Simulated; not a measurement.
# Density of states of CsClO₃

CsClO₃ in the trigonal space group R3m; a = 6.424 Å and c = 8.254 Å. Computed with r²SCAN (a plane-wave cutoff of 500 eV and 6 × 6 × 6 k-points); the density of states was taken on 10 × 10 × 10 k-points. Zero is the top of the valence band. Much of the empty weight without a curve is what the projection leaves unassigned; part of that should be Cs 5d, which it lacks.

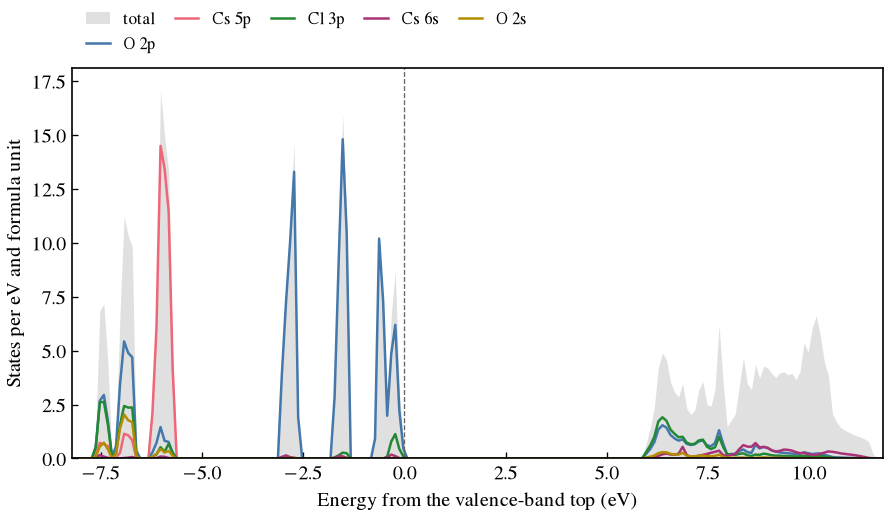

At the top of the valence band, within 1 eV of its edge, the states are mainly O 2p (85 %). The gap is 5.9 eV wide. The filled states in the plot form four groups, at least 0.7 eV from each other: 4 electrons per formula unit between −0.7 and 0.0 eV (O 2p leads), 4 electrons per formula unit between −1.7 and −1.4 eV (O 2p leads), 4 electrons per formula unit between −3.0 and −2.6 eV (O 2p leads) and 12 electrons per formula unit between −7.6 and −5.7 eV (Cs 5p leads).

r²SCAN as a rule gives too small a gap. Spin–orbit coupling is left out; it splits the Cs 5p level in two, over 1 eV apart.

Measured cost: 17 s on 4 threads of AMD EPYC 7B13 (Zen 3), shared host (SCF, bands and DOS, r2SCAN, CsClO3, 5 atoms, k-mesh 6×6×6, cutoff 500 eV, dense mesh 10×10×10).
